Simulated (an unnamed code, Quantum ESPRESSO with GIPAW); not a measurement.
**CH4N2S: from the crystal structure to its NMR spectrum**

Aim: the magnetic shielding tensor of every site in CH4N2S and the field gradients at its nuclei.

Program: Quantum ESPRESSO with GIPAW 8.0dev (patched build). Level of theory: DFT, PBEsol, plane-wave PAW (pslibrary 1.0.0 recipes), scalar-relativistic, GIPAW; a patched development version of the program. Results are calculated unless marked as measured.

### Step 1. The structure

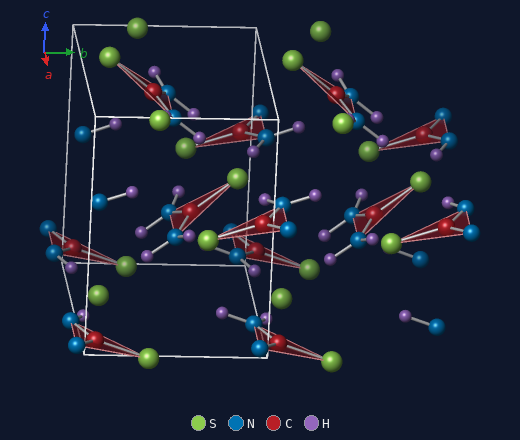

The starting structure, seen slightly off an axis (sulfur green, nitrogen blue, carbon red, hydrogen purple). 1×2×1 cells are drawn. Bonds to atoms that aren't drawn are left out. Some periodic images of atoms are drawn too.

The cell is a computed entry of the Materials Project; it need not be the form that is stable at ambient conditions.

This structure had its atoms relaxed beforehand (DFT, PBEsol, plane-wave PAW (pslibrary 1.0.0 recipes), Quantum ESPRESSO with GIPAW), starting from the database entry, since shieldings follow bond lengths closely.

### Step 2. Ground state

First the ground state. The response equations take the occupied wavefunctions as exact, so conv_thr is set much tighter than for an energy. No empty states are asked for: the response is solved without them. The mesh has a spacing of 0.29 Å⁻¹ at most. The PAW files were made with ld1.x from the pslibrary 1.0.0 recipes, with GIPAW reconstruction switched on.

Contents of run_scf.py:

```python
from ase import Atoms
from ase.calculators.espresso import Espresso, EspressoProfile

atoms = Atoms(
    ['S', 'S', 'S', 'S', 'N', 'N', 'N', 'N', 'N', 'N', 'N', 'N', 'C', 'C', 'C', 'C', 'H', 'H', 'H', 'H', 'H', 'H', 'H', 'H', 'H', 'H', 'H', 'H', 'H', 'H', 'H', 'H'],
    cell=[
        [8.57748400, 0.00000000, 0.00000000],
        [0.00000000, 5.49704300, 0.00000000],
        [0.00000000, 0.00000000, 7.51884600],
    ],
    scaled_positions=[
        [0.50000000, 0.13557567, 0.05774746],
        [0.50000000, 0.86442433, 0.55774746],
        [0.00000000, 0.35245034, -0.01081795],
        [0.00000000, 0.64754966, 0.48918205],
        [0.36645448, 0.47868079, 0.85900473],
        [0.63354552, 0.47868079, 0.85900473],
        [0.63354552, 0.52131921, 0.35900473],
        [0.36645448, 0.52131921, 0.35900473],
        [0.13321975, 0.93681777, 0.09033627],
        [0.86678025, 0.93681777, 0.09033627],
        [0.86678025, 0.06318223, 0.59033627],
        [0.13321975, 0.06318223, 0.59033627],
        [0.50000000, 0.38092340, 0.91574571],
        [0.50000000, 0.61907660, 0.41574571],
        [0.00000000, 0.05618211, 0.06224166],
        [0.00000000, 0.94381789, 0.56224166],
        [0.25980796, 0.41902306, 0.90617101],
        [0.74019204, 0.41902306, 0.90617101],
        [0.74019204, 0.58097694, 0.40617101],
        [0.25980796, 0.58097694, 0.40617101],
        [0.37136930, 0.62767320, 0.77533205],
        [0.62863070, 0.62767320, 0.77533205],
        [0.62863070, 0.37232680, 0.27533205],
        [0.37136930, 0.37232680, 0.27533205],
        [0.24036942, 0.01866535, 0.07192446],
        [0.75963058, 0.01866535, 0.07192446],
        [0.75963058, 0.98133465, 0.57192446],
        [0.24036942, 0.98133465, 0.57192446],
        [0.12996598, 0.76096993, 0.13562404],
        [0.87003402, 0.76096993, 0.13562404],
        [0.87003402, 0.23903007, 0.63562404],
        [0.12996598, 0.23903007, 0.63562404],
    ],
    pbc=True,
)
atoms.calc = Espresso(
    profile=EspressoProfile(command='mpirun -np 4 pw.x -nk 4', pseudo_dir='./'),
    pseudopotentials={
        'S': 'S.pbesol-n-kjpaw_psl.1.0.0-gipaw.UPF',
        'N': 'N.pbesol-n-kjpaw_psl.1.0.0-gipaw.UPF',
        'C': 'C.pbesol-n-kjpaw_psl.1.0.0-gipaw.UPF',
        'H': 'H.pbesol-kjpaw_psl.1.0.0-gipaw.UPF',
    },
    input_data={
        'control': {'calculation': 'scf', 'prefix': 'x', 'outdir': './tmp/'},
        'system': {'ecutwfc': 55, 'ecutrho': 340, 'nbnd': 48},
        'electrons': {'conv_thr': 1.0e-10, 'mixing_beta': 0.7, 'electron_maxstep': 100},
    },
    kpts=(3, 4, 3),
    koffset=(1, 1, 1),
)
print('energy', atoms.get_potential_energy(), 'eV')
```

ASE writes espresso.pwi from it and starts pw.x, whose log goes to espresso.pwo.

On the command line:

```console
$ python run_scf.py
```

The program printed:

```text
Warning: card &CELL ignored
Warning: card &FCP ignored
Warning: card &RISM ignored
[...]
as large as its charge; the limit is 4.5
     Functions over the limit replaced by smooth ones with the moment of the charge, as mend_augmentation asks: 2
     This moves results (see INPUT_PW). Waves and levels in the save fit builds from 8.0dev_s219 on
     using ibrav=0 with symmetry is DISCOURAGED, use correct ibrav instead

     bravais-lattice index     =            0
     lattice parameter (alat)  =      16.2091  a.u.
     unit-cell volume          =    2392.4168 (a.u.)^3
     number of atoms/cell      =           32
     number of atomic types    =            4
     number of electrons       =        96.00
     number of Kohn-Sham states=           48
     kinetic-energy cutoff     =      55.0000  Ry
     charge density cutoff     =     340.0000  Ry
     scf convergence threshold =      1.0E-10
     mixing beta               =       0.7000
     number of iterations used =            8  plain     mixing
     Exchange-correlation= SLA-PW-PSX-PSC
                           (   1   4  10   8   0   0   0)
[...]
S                 6.00    32.06000     S ( 1.00)
     N                 5.00    14.00700     N ( 1.00)
     C                 4.00    12.01100     C ( 1.00)
     H                 1.00     1.00800     H ( 1.00)

      4 Sym. Ops. (no inversion) found ( 2 have fractional translation)
[...]
number of k points=     8
[...]
Dense  grid:   253329 G-vectors     FFT dimensions: (  96,  64,  90)

     Smooth grid:   131975 G-vectors     FFT dimensions: (  80,  50,  72)

     Check: negative core charge=   -0.000006

     Initial potential from superposition of free atoms

     starting charge      95.9995, renormalised to      96.0000
     Starting wfcs are   80 randomized atomic wfcs

     Self-consistent Calculation

     iteration #  1     ecut=    55.00 Ry     beta= 0.70
     Davidson diagonalization with overlap
     ethr =  1.00E-02,  avg # of iterations =  2.0

     total energy              =    -572.67610239 Ry
     estimated scf accuracy    <       3.15701946 Ry

     iteration #  2     ecut=    55.00 Ry     beta= 0.70
     Davidson diagonalization with overlap
     ethr =  3.29E-03,  avg # of iterations =  4.1

     total energy              =    -573.55744172 Ry
     estimated scf accuracy    <       1.84130857 Ry

     iteration #  3     ecut=    55.00 Ry     beta= 0.70
     Davidson diagonalization with overlap
     ethr =  1.92E-03,  avg # of iterations =  2.0

     total energy              =    -573.84896117 Ry
     estimated scf accuracy    <       0.03765877 Ry

[...]
total energy              =    -573.87787699 Ry
[...]
iteration # 14     ecut=    55.00 Ry     beta= 0.70
     Davidson diagonalization with overlap
     ethr =  3.90E-13,  avg # of iterations =  5.0

     total energy              =    -573.87787699 Ry
     estimated scf accuracy    <          1.4E-10 Ry

     iteration # 15     ecut=    55.00 Ry     beta= 0.70
     Davidson diagonalization with overlap
     ethr =  1.44E-13,  avg # of iterations =  2.0

     End of self-consistent calculation
     [one-electron energies left out]

!    total energy              =    -573.87787699 Ry
     total all-electron energy =     -4384.063535 Ry
     estimated scf accuracy    <          5.6E-11 Ry

     The total energy is the sum of the following terms:
     one-electron contribution =    -181.05785350 Ry
     hartree contribution      =     125.12110540 Ry
     xc contribution           =     -95.06857449 Ry
     ewald contribution        =    -158.84620079 Ry
     one-center paw contrib.   =    -264.02635361 Ry

     convergence has been achieved in  15 iterations
[...]
JOB DONE.
```

Wall time 76 s (4 MPI ranks of Arm Neoverse V2, shared host); peak memory 2 GiB.

It converged in 15 cycles to an estimated accuracy of 6e-11 Ry, on 8 irreducible k-points.

### Step 3. GIPAW: job nmr

The job finds the current that a weak uniform field induces (applied as a long wave, q_gipaw) and the field that this current makes at each nucleus. On atoms with p or d valence electrons much of the paramagnetic part arises close to the nucleus, where the PAW partial waves rebuild the true states. pawproj makes the reconstruction use the PAW data sets' own projectors.

Contents of nmr.in:

```
&inputgipaw
  job = 'nmr'
  prefix = 'x'
  tmp_dir = './tmp/'
  restart_mode = 'from_scratch'
  verbosity = 'low'
  q_gipaw = 0.01
  spline_ps = .true.
  conv_threshold = 1.0d-11
  use_nmr_macroscopic_shape = .false.
  pawproj(1) = .true.
  pawproj(2) = .true.
  pawproj(3) = .true.
  pawproj(4) = .true.
/
```

On the command line:

```console
$ mpirun -np 4 gipaw.x -in nmr.in > nmr.out
```

The program printed:

```text
[banner, memory and clock lines left out]
[a note of our patched build left out]

     Parallelizing q-star over 1 images

     IMPORTANT: XC functional enforced from input :
     Exchange-correlation= PBESOL
                           (   1   4  10   8   0   0   0)
     Any further DFT definition will be discarded
     Please, verify this is what you really want

     In N.pbesol-n-kjpaw_psl.1.0.0-gipaw.UPF the largest augmentation function (projectors 1 and 4, L = 1) is 9.4 times
     as large as its charge; the limit is 4.5
     Functions over the limit replaced by smooth ones with the moment of the charge, as in the saved run: 2

     Check: negative core charge=   -0.000006
[...]
projs nearly linearly dependent: l=0  n1,n2= 1, 2  s=  0.99970544
[...]
alpha_pv=     38.7448 eV

     spline_ps is .false., expect some extrapolation errors

     q-space interpolation up to    66.00 Rydberg

     GIPAW job: nmr
     NMR macroscopic correction: no
[...]
Computing the magnetic susceptibility     isolve=0    ethr=  0.1000E-10
     Starting from scratch
     k-point #    1 of     8      pool #  1    cpu time:       1.7
[...]
End of magnetic susceptibility calculation

     f-sum rule (1st term):
           -96.0377          0.0000          0.0000
             0.0000        -96.0802          0.0000
             0.0000          0.0000        -95.9290

     f-sum rule (2nd term):
            -1.3914          0.0000          0.0000
             0.0000         -1.3572          0.0000
             0.0000          0.0000         -1.5092

     f-sum rule (should be   -97.4365):
           -97.4291          0.0000          0.0000
             0.0000        -97.4374          0.0000
             0.0000          0.0000        -97.4382

[... susceptibilities left out ...]
     Contributions to the NMR chemical shifts: -------------------------------

     Macroscopic shape contribution in ppm:                    0.00
             0.0000          0.0000          0.0000
             0.0000          0.0000          0.0000
             0.0000          0.0000          0.0000

     Core contribution in ppm:

     Atom  1  S   pos: (  0.500000  0.086886  0.050620)  core sigma:         978.84
     Atom  2  S   pos: (  0.500000  0.553983  0.488910)  core sigma:         978.84
     Atom  3  S   pos: (  0.000000  0.225874 -0.009483)  core sigma:         978.84
     Atom  4  S   pos: (  0.000000  0.414994  0.428807)  core sigma:         978.84
     Atom  5  N   pos: (  0.366454  0.306772  0.752986)  core sigma:         235.22
     Atom  6  N   pos: (  0.633546  0.306772  0.752986)  core sigma:         235.22
     Atom  7  N   pos: (  0.633546  0.334097  0.314696)  core sigma:         235.22
     Atom  8  N   pos: (  0.366454  0.334097  0.314696)  core sigma:         235.22
     Atom  9  N   pos: (  0.133220  0.600377  0.079187)  core sigma:         235.22
     Atom 10  N   pos: (  0.866780  0.600377  0.079187)  core sigma:         235.22
     Atom 11  N   pos: (  0.866780  0.040492  0.517477)  core sigma:         235.22
     Atom 12  N   pos: (  0.133220  0.040492  0.517477)  core sigma:         235.22
     Atom 13  C   pos: (  0.500000  0.244122  0.802724)  core sigma:         199.99
     Atom 14  C   pos: (  0.500000  0.396747  0.364434)  core sigma:         199.99
     Atom 15  C   pos: (  0.000000  0.036005  0.054560)  core sigma:         199.99
     Atom 16  C   pos: (  0.000000  0.604864  0.492849)  core sigma:         199.99
     Atom 17  H   pos: (  0.259808  0.268539  0.794331)  core sigma:           0.00
     Atom 18  H   pos: (  0.740192  0.268539  0.794331)  core sigma:           0.00
     Atom 19  H   pos: (  0.740192  0.372330  0.356041)  core sigma:           0.00
     Atom 20  H   pos: (  0.259808  0.372330  0.356041)  core sigma:           0.00
     Atom 21  H   pos: (  0.371369  0.402256  0.679640)  core sigma:           0.00
     Atom 22  H   pos: (  0.628631  0.402256  0.679640)  core sigma:           0.00
     Atom 23  H   pos: (  0.628631  0.238613  0.241350)  core sigma:           0.00
     Atom 24  H   pos: (  0.371369  0.238613  0.241350)  core sigma:           0.00
     Atom 25  H   pos: (  0.240369  0.011962  0.063048)  core sigma:           0.00
     Atom 26  H   pos: (  0.759631  0.011962  0.063048)  core sigma:           0.00
[...]
Atom 31  H   pos: (  0.870034  0.153187  0.557175)  core sigma:           0.00
     Atom 32  H   pos: (  0.129966  0.153187  0.557175)  core sigma:           0.00

     Bare contribution in ppm:

     Atom  1  S   pos: (  0.500000  0.086886  0.050620)  bare sigma:          19.90
[...]
Atom  2  S   pos: (  0.500000  0.553983  0.488910)  bare sigma:          19.90
[...]
Atom  3  S   pos: (  0.000000  0.225874 -0.009483)  bare sigma:          22.53
[...]
Atom  4  S   pos: (  0.000000  0.414994  0.428807)  bare sigma:          22.53
[...]
Atom  5  N   pos: (  0.366454  0.306772  0.752986)  bare sigma:          -1.72
[...]
Atom  6  N   pos: (  0.633546  0.306772  0.752986)  bare sigma:          -1.72
[...]
Atom  7  N   pos: (  0.633546  0.334097  0.314696)  bare sigma:          -1.72
[...]
Atom 24  H   pos: (  0.371369  0.238613  0.241350)  para_lq sigma:           0.00
[...]
Atom 25  H   pos: (  0.240369  0.011962  0.063048)  para_lq sigma:           0.00
[...]
Atom 26  H   pos: (  0.759631  0.011962  0.063048)  para_lq sigma:           0.00
[...]
Atom 31  H   pos: (  0.870034  0.153187  0.557175)  para_lq sigma:           0.00
[...]
Atom 32  H   pos: (  0.129966  0.153187  0.557175)  para_lq sigma:           0.00
[...]
Total NMR chemical shifts in ppm: ---------------------------------------
     (adopting the Simpson convention for anisotropy and asymmetry)-----------

     Atom  1  S   pos: (  0.500000  0.086886  0.050620)  Total sigma:         418.74
           296.6187         -0.0000          0.0000
             0.0000        476.8582        -62.9007
            -0.0000        -48.4065        482.7394

     S       1    anisotropy:   -183.18    eta:    0.9127
[...]
Atom  2  S   pos: (  0.500000  0.553983  0.488910)  Total sigma:         418.74
[... its tensor is left out ...]
     Atom  3  S   pos: (  0.000000  0.225874 -0.009483)  Total sigma:         447.44
           303.3542          0.0000          0.0000
             0.0000        583.4972        -58.4525
             0.0000        -44.1690        455.4761

     S       3    anisotropy:    231.12    eta:    0.8703
[...]
Atom  4  S   pos: (  0.000000  0.414994  0.428807)  Total sigma:         447.44
[... its tensor is left out ...]
     Atom  5  N   pos: (  0.366454  0.306772  0.752986)  Total sigma:         100.91
            90.2778        -49.4666         38.8035
           -52.4862         99.1612         36.2793
            37.2050         35.3173        113.2859

     N       5    anisotropy:   -127.90    eta:    0.0570
[...]
Atom  6  N   pos: (  0.633546  0.306772  0.752986)  Total sigma:         100.91
[... its tensor is left out ...]
     Atom  7  N   pos: (  0.633546  0.334097  0.314696)  Total sigma:         100.91
[... its tensor is left out ...]
     Atom  8  N   pos: (  0.366454  0.334097  0.314696)  Total sigma:         100.91
[... its tensor is left out ...]
     Atom  9  N   pos: (  0.133220  0.600377  0.079187)  Total sigma:         101.94
           100.1977        -59.3315         19.1054
           -56.2143         74.9489         21.0005
            18.6121         20.9450        130.6717

     N       9    anisotropy:   -121.12    eta:    0.1150
[...]
Atom 10  N   pos: (  0.866780  0.600377  0.079187)  Total sigma:         101.94
[... its tensor is left out ...]
     Atom 11  N   pos: (  0.866780  0.040492  0.517477)  Total sigma:         101.94
[... its tensor is left out ...]
     Atom 12  N   pos: (  0.133220  0.040492  0.517477)  Total sigma:         101.94
[... its tensor is left out ...]
     Atom 13  C   pos: (  0.500000  0.244122  0.802724)  Total sigma:         -10.32
           -92.9283          0.0000          0.0000
            -0.0000         15.6360         68.7076
             0.0000         71.6704         46.3348

     C      13    anisotropy:    169.73    eta:    0.4601
[...]
Atom 14  C   pos: (  0.500000  0.396747  0.364434)  Total sigma:         -10.32
[... its tensor is left out ...]
     Atom 15  C   pos: (  0.000000  0.036005  0.054560)  Total sigma:          -7.32
           -90.7567          0.0000          0.0000
            -0.0000        -21.0415         39.9527
             0.0000         40.9678         89.8410

     C      15    anisotropy:    165.53    eta:    0.5122
[...]
Atom 16  C   pos: (  0.000000  0.604864  0.492849)  Total sigma:          -7.32
[... its tensor is left out ...]
     Atom 17  H   pos: (  0.259808  0.268539  0.794331)  Total sigma:          14.30
            24.9969          2.3143         -2.8657
             2.3641          8.2333         -1.2674
            -3.7787         -1.3484          9.6549

     H      17    anisotropy:     17.64    eta:    0.1648
[...]
Atom 18  H   pos: (  0.740192  0.268539  0.794331)  Total sigma:          14.30
[... its tensor is left out ...]
     Atom 19  H   pos: (  0.740192  0.372330  0.356041)  Total sigma:          14.30
[... its tensor is left out ...]
     Atom 20  H   pos: (  0.259808  0.372330  0.356041)  Total sigma:          14.30
[... its tensor is left out ...]
     Atom 21  H   pos: (  0.371369  0.402256  0.679640)  Total sigma:          14.36
            11.6209         -1.9069          0.2163
             0.4180         15.7620         -9.4582
            -1.4437         -8.7063         15.7027

     H      21    anisotropy:     15.68    eta:    0.5097
[...]
Atom 22  H   pos: (  0.628631  0.402256  0.679640)  Total sigma:          14.36
[... its tensor is left out ...]
     Atom 23  H   pos: (  0.628631  0.238613  0.241350)  Total sigma:          14.36
[... its tensor is left out ...]
     Atom 24  H   pos: (  0.371369  0.238613  0.241350)  Total sigma:          14.36
[... its tensor is left out ...]
     Atom 25  H   pos: (  0.240369  0.011962  0.063048)  Total sigma:          14.39
            25.5489          3.9393         -0.8592
             3.9705         10.4878         -0.9463
            -1.1373         -1.0933          7.1204

     H      25    anisotropy:     18.32    eta:    0.2364
[...]
Atom 26  H   pos: (  0.759631  0.011962  0.063048)  Total sigma:          14.39
[... its tensor is left out ...]
     Atom 27  H   pos: (  0.759631  0.628907  0.501337)  Total sigma:          14.39
[... its tensor is left out ...]
     Atom 28  H   pos: (  0.240369  0.628907  0.501337)  Total sigma:          14.39
[... its tensor is left out ...]
     Atom 29  H   pos: (  0.129966  0.487682  0.118885)  Total sigma:          16.44
            13.7736         -3.5296          1.2114
            -1.2444         21.8745         -2.1156
             0.1070         -2.9177         13.6678

     H      29    anisotropy:     10.19    eta:    0.0250
[...]
Atom 30  H   pos: (  0.870034  0.487682  0.118885)  Total sigma:          16.44
[... its tensor is left out ...]
     Atom 31  H   pos: (  0.870034  0.153187  0.557175)  Total sigma:          16.44
[... its tensor is left out ...]
     Atom 32  H   pos: (  0.129966  0.153187  0.557175)  Total sigma:          16.44
[... its tensor is left out ...]
```

Elapsed: 15 min, on 4 MPI ranks; peak memory 1.1 GiB.

The f-sum rule is met to 0.0074 of 97.4 (0.008 %). Converged shieldings require that this miss be small, but a small miss does not prove them. This build smooths some augmentation functions of the files as it reads them, which, it says, moves results; by how much was not measured here.

From the symmetric part of each tensor, with principal values σ11 ≤ σ22 ≤ σ33: σ_iso is their mean, the span is σ33 − σ11 and the skew 3(σ_iso − σ22)/span. (gipaw.x prints an anisotropy in another convention.)

| site | atom no. | atoms in cell | σ_iso (ppm) | span (ppm) | skew |
| --- | --- | --- | --- | --- | --- |
| S(1) | 1 | 2 | 418.7 | 238.9 | -0.07 |
| S(2) | 3 | 2 | 447.4 | 298.2 | 0.10 |
| N(1) | 5 | 4 | 100.9 | 130.3 | -0.93 |
| N(2) | 9 | 4 | 101.9 | 125.8 | -0.85 |
| C(1) | 13 | 2 | -10.3 | 195.8 | 0.47 |
| C(2) | 15 | 2 | -7.3 | 193.8 | 0.42 |
| H(1) | 17 | 4 | 14.30 | 18.61 | 0.79 |
| H(2) | 21 | 4 | 14.36 | 18.34 | 0.42 |
| H(3) | 25 | 4 | 14.39 | 19.77 | 0.71 |
| H(4) | 29 | 4 | 16.44 | 10.28 | 0.97 |

The macroscopic shape term is switched off. For a spherical sample the valence susceptibility of this run would add about 7 ppm to every site, a rough estimate, since the susceptibility converges slowly and lacks part of the PAW terms. Differences within the crystal don't depend on it, but shieldings of different compounds can't be compared to better than a few ppm without it.

In this run the largest span is that of S(2) (site symmetry m), with principal values 303.4, 437.4 and 601.5 ppm. On S(2) the most shielded direction lies along its short bond to C.

How the isotropic values are made up (ppm). The core part is that of the free atom's core; bare is the current of the smooth valence states; the last two are what the PAW spheres add to the diamagnetic and the paramagnetic current:

```csv
site,core,bare,"reconstruction, dia","reconstruction, para"
S(1),978.8,19.9,-5.4,-574.6
S(2),978.8,22.5,-5.4,-548.6
N(1),235.2,-1.7,7.5,-140.1
N(2),235.2,-1.2,7.5,-139.6
C(1),200.0,-83.9,4.5,-130.8
C(2),200.0,-82.3,4.5,-129.5
H(1),0.0,13.3,1.0,0.0
H(2),0.0,13.4,1.0,0.0
H(3),0.0,13.4,1.0,0.0
H(4),0.0,15.4,1.0,0.0
```

[end of part 1 of 2]

[Banner, clock, file and message-heading lines were taken out of the pw.x and gipaw.x logs.]

[Logs are printed without paths, hosts, clocks, repeated set-up lines and the standing remarks that a program may print on its own settings, such as how far it seeks lower states.]

[Hosts, paths, dates, database ids (printed as entryN), source tags and the programs' standing remarks are cut or masked in the printed files.]

[Where no reference line passes its bar on scatter, no shift is given, so a measured shift of this compound may stand uncompared.]
